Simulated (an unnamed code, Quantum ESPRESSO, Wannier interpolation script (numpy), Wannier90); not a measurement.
# Do two codes agree on the Hall response of PbS?, part 2 of 2

The same cell of PbS goes through two programs. Which numbers are robust?

unnamed code, and Quantum ESPRESSO with Wannier90; PBE, plane waves, spinors with spin–orbit coupling; Wannier interpolation.

So far. Step 4 (Interpolation on dense meshes): On the meshes from coarse to fine the spin Hall component z:xy at 300 K reads 57, 59 and 54 (hbar/e) S/cm. The last step changes it by about 8 %. Step 5 (SCF on spinors, Quantum ESPRESSO): The run, held to time reversal, converged; its Fermi energy lies at 8.30 eV on this program's zero.

## 9. Berry-phase sums

Level of this step: Wannier interpolation of PBE plane-wave DFT on spinors with spin-orbit coupling, PseudoDojo norm-conserving fully relativistic potentials; rigid bands, intrinsic parts (Wannier interpolation script (numpy)).

The same sums are made on Wannier90's model.

A script takes Wannier90's subspace and gauge as they are, with no iterations of its own, and reads the exact spin matrices. Pairs of states closer than 0.02 eV are damped in the spin and orbital sums (the key broadening serves the optics alone). Meshes are rounded to multiples of the Wannier mesh, and the results are averaged over the point group, which imposes its zeros and equalities. 

berry.in reads:

```
seed = w
model = wannier90
reduce_mesh = true
fermi_energy = 8.30530
temperature = 300
threads = 2
meshes = 28 28 28  60 60 60  92 92 92
outer_window = -5.3 17.38
frozen_window = -5.3 10.8
broadening = 0.1
plane = -0.5 -0.5 -0.0  1 0 0  0 1 0
plane_points = 61
```

Command:

```console
> python berry.py berry.in
```

Output:

```text
Wannier interpolation of Berry-phase quantities

 bands 26, functions 16, k-points 64 (4 4 4), neighbours 8
 states in the outer window: 18 to 24; frozen: 10 to 14
 subspace: Omega_I = 21.6836 A^2 [...]; least singular value of the projections 5.85e-01; [...]; share on the trial orbitals 0.9911
 total spread 27.1015 A^2
   n      centre (A)                     spread (A^2)
   1   -0.2991    0.3652   10.5851     2.1827
   2    0.2787    0.3732   10.5908     2.1824
   3   -0.2633    0.0943    9.5749     2.1989
   4    0.2565    0.1172    9.5759     2.1981
   5    0.6347    0.1517   10.1274     2.1710
   6   -0.6402    0.1178   10.1290     2.1745
[...]
sums are averaged over 12 operations of the point group (6 with time reversal)
 model ready after 0 s

 anomalous Hall conductivity at the Fermi level (S/cm)
   mesh            T = 0: yz          zx          xy    |  T: yz          zx          xy       seconds   points summed
   28   28   28          0.0         0.0         0.0  |         0.0         0.0         0.0       6.5     21952
   60   60   60          0.0         0.0         0.0  |         0.0         0.0         0.0       6.6     22016
   92   92   92          0.0         0.0         0.0  |         0.0         0.0         0.0      22.0     73984
 mesh 28 28 28: spin Hall z:xy x:yz y:zx      56.2      57.0      61.3; orbital     284.1     275.3     273.1; Nernst   0.000   0.000   0.000
 mesh 60 60 60: spin Hall z:xy x:yz y:zx      64.1      60.6      66.0; orbital     280.8     271.9     269.1; Nernst   0.000   0.000   0.000
 mesh 92 92 92: spin Hall z:xy x:yz y:zx      59.4      56.4      60.8; orbital     285.2     275.6     272.8; Nernst   0.000   0.000   0.000
 largest part removed by the averaging on the shifted mesh 28 28 28 (noise of model and mesh): ahc 8, shc 5, ohc 6

 at the Fermi level, T = 300 K: states below 10.000, density of states 0.004 /eV a cell
[...]
plasma energies xx yy zz (eV):    0.163    0.163    0.163
[...]
spin Hall conductivity ((hbar/e) S/cm); rows current, columns field
   x         1.4        0.0        0.0
             0.0       -1.4       56.4
             0.0      -60.8        0.0
   y         0.0       -1.4      -56.4
            -1.4        0.0        0.0
            60.8        0.0        0.0
   z         0.0       59.4        0.0
           -59.4        0.0        0.0
             0.0        0.0        0.0
 orbital (atom-centred) Hall conductivity ((hbar/e) S/cm); rows current, columns field
   x         6.5        0.0        0.0
             0.0       -6.5      275.6
             0.0     -272.8        0.0
   y         0.0       -6.5     -275.6
            -6.5        0.0        0.0
           272.8        0.0        0.0
   z         0.0      285.2        0.0
          -285.2        0.0        0.0
             0.0        0.0        0.0
 Berry curvature dipole D_ab:   0.0000   0.0080   0.0000  -0.0080   0.0000   0.0000   0.0000   0.0000   0.0000

[...]
curvature map on 61 x 61 points: largest |Omega| x y z (A^2)      181.1      143.1      305.2

 done after 36 s
```

Elapsed: 37 s, on 2 threads of Arm Neoverse V2, shared host; peak memory 0.12 GiB; 72 s of CPU time.

The model follows the run's bands within 1.55 eV of the Fermi energy to 33 meV r.m.s. and 105 meV at worst, inside the 50 and 400 meV that were set as limits.

On the meshes from coarse to fine the spin Hall component z:xy at 300 K reads 56, 64 and 59 (hbar/e) S/cm. The last step changes it by about 8 %.

## 10. The two chains compared

Potentials: norm-conserving in the unnamed code, norm-conserving in Quantum ESPRESSO (the same PseudoDojo files). Cutoffs 610 and 653.1 eV, self-consistent meshes 6×6×6 and 6×6×6, smearing 0.05 and 0.05 eV.

```csv
quantity,unnamed code,Quantum ESPRESSO
spin Hall conductivity ((hbar/e) S/cm),54,59
"miss along the path near the Fermi energy, r.m.s. (eV)",0.03245,0.0327
```

The runs together, line y:zx. Spin Hall conductivity, y:zx against shift of the Fermi energy, zero at the neutral filling; values in (hbar/e) S/cm:

| shift of the Fermi energy (eV) | unnamed code | Quantum ESPRESSO |
| --- | --- | --- |
| -1.4 | 238 | 202 |
| -1.2 | 218 | 156 |
| -1.0 | 149 | 126 |
| -0.8 | 203 | 140 |
| -0.6 | 267 | 182 |
| -0.4 | 218 | 173 |
| -0.2 | 134 | 123 |
| 0.0 | 61.4 | 60.8 |
| 0.2 | 102 | 100 |
| 0.4 | 89.4 | 99.3 |
| 0.6 | 58.0 | 74.2 |
| 0.8 | 32.2 | 72.4 |
| 1.0 | 52 | 85.4 |
| 1.2 | 114 | 67.8 |
| 1.4 | 193 | 31.3 |

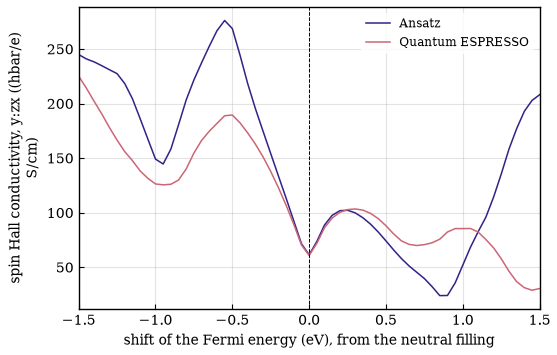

Spin Hall conductivity, y:zx, plotted against shift of the Fermi energy.

## 11. A check by hand

The volume an atom is 26.69 Å³, and its cube root, d = 2.99 Å, serves as a length scale. One conductance quantum over that length gives (e²/h)/d = 3.874×10⁻⁵ S / 2.99×10⁻⁸ cm = 1296 S/cm. The computed 59 (ħ/e) × S/cm is 0.05 of that.

## 12. Results

```
spin Hall conductivity, unnamed          : 54 (hbar/e) S/cm
spin Hall conductivity, Quantum ESPRESSO : 59 (hbar/e) S/cm
```

In words: The spin Hall conductivities, 54 and 59, differ by 8.5 % of the larger, about the size of the last mesh step (4.7). Both models are summed by one script on like meshes, so this tests the states and the Wannier functions, not the sum. The spin operators differ too: projected for the unnamed code, exact for Quantum ESPRESSO. The orbital Hall values in the logs, 235 and 285, use the same shells but different trial orbitals. Only the intrinsic part is computed; wherever there are carriers, scattering adds side-jump and skew parts of either sign. The cell comes from a database of computed structures and need not be a phase that has been made.

[Logs and program files are shortened in this print: banners, set-up blocks, solver, clock and traceback lines can be left out without a mark of their own.]

[Logs are printed without paths, hosts, clocks, repeated set-up lines and the standing remarks that a program may print on its own settings, such as how far it seeks lower states.]

[Hosts, paths, dates, database ids (printed as entryN), source tags and the programs' standing remarks are cut or masked in the printed files.]

[Where a cell is said to come from a database of computed structures, the database is the Materials Project.]

[Lattice constants of own cells that a recipe calls measured were typed without a cited source.]

[This study's Quantum ESPRESSO runs used version 7.5.]
